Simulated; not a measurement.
# Ni on the Ga site in GaP: how the atoms around it move

Ni on the Ga site in GaP, a crystal with space group F4̄3m: charge state −2, in a supercell of 64 atoms whose total spin moment was set to 1 μB. The atoms were relaxed with PBE.

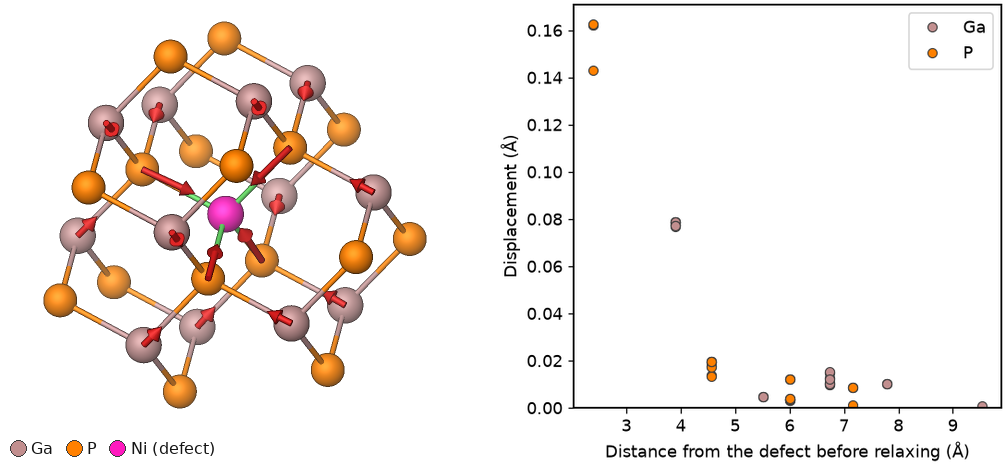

Left: the surroundings of the defect before relaxing, with arrows 9 times as long as the displacements. Right: how far each other atom moves.

The nearest neighbours of the Ni atom are four P. Their distance from it shrinks from 2.38 to 2.23 Å on average. The largest displacement of another atom is 0.16 Å; beyond 5.5 Å, half the shortest distance between a defect and its periodic image, no atom moves by more than 0.02 Å.

The run (relaxation of atoms, PBE, spin-polarised, Ga31NiP32, 64 atoms, charge -2, k-mesh 1×1×1, cutoff 420 eV) took 8.8 min on 2 threads of Arm Neoverse V2, shared host.
